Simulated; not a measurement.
# ³⁹K MAS NMR of KCNS at two fields

KCNS, orthorhombic, space group Ima2 (No. 46). The field gradients at the nuclei come from a PBEsol calculation by the program. ³⁹K has spin 3/2. Drawn is its central transition under fast spinning, to second order in the quadrupolar coupling, with 1.3 ppm of broadening; dotted lines mark the isotropic shift.

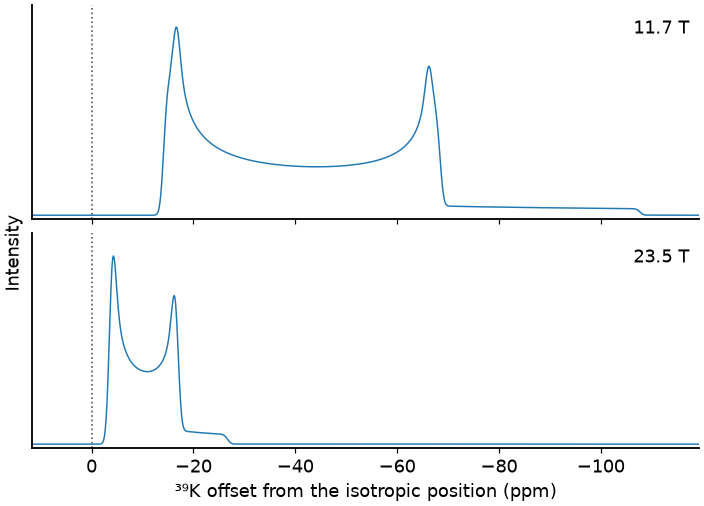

| site | neighbours | atoms in the computed cell | C_Q (MHz) | η |
| --- | --- | --- | --- | --- |
| K | four N and four S at 2.96 to 3.50 Å | 2 | 0.97 | 0.04 |

One site gives one such line: its steps and horns come from crystallites in all orientations, not from several sites. The second-order effect pulls the line to the right of its isotropic position, the centre of gravity of K by 43.1 ppm at 11.7 T and by 10.7 ppm at 23.5 T. In ppm it falls with the square of the field, so the width shrinks by the same factor, 4.0. NMR of KCNS has been measured on another structure (Pbcm).

Run time: 0.72 s on 4 threads of AMD EPYC 9R45 (Zen 5), shared host (SCF and fields at the nuclei, PBEsol, KCSN, 8 atoms, k-mesh 4×4×4, cutoff 420 eV).
